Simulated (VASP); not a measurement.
# Electron bands of AgCl, by element

AgCl, cubic, space group Pm3̄m (No. 221), with a = 3.434 Å. An LDA calculation with spin–orbit coupling by VASP (8 × 8 × 8 k-points). The size of the dots shows how much of each state lies on each element, as shares of the weight projected on atoms.

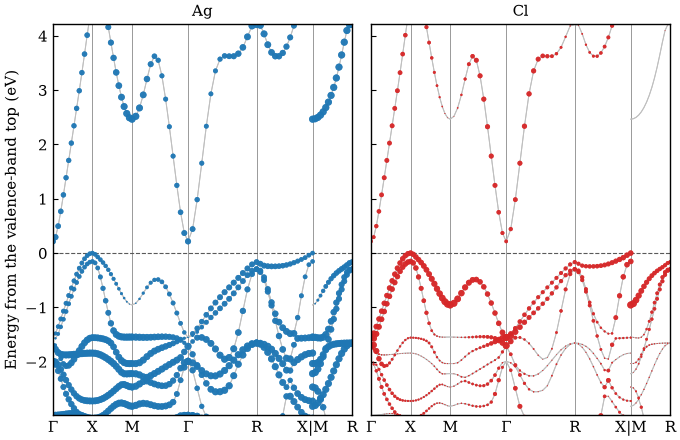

At the valence-band top, at X, 59 % of the weight lies on Cl and 41 % on Ag. At the conduction-band bottom, at Γ, 73 % of the weight lies on Ag and 27 % on Cl. Along this path the valence-band top lies at X and the conduction-band bottom at Γ. That makes an indirect gap of 0.22 eV. Vertical transitions start at 1.77 eV, at Γ. LDA as a rule gives too small a gap, so the measured one is probably larger. This is not the usual form of AgCl, which has the space group Fm3̄m.

The run (VASP, SCF and bands, LDA, spin-orbit, AgCl, 2 atoms, k-mesh 8×8×8, cutoff 400 eV) took 36 s on 4 MPI ranks of Intel Xeon Platinum 8488C (Sapphire Rapids), shared host.
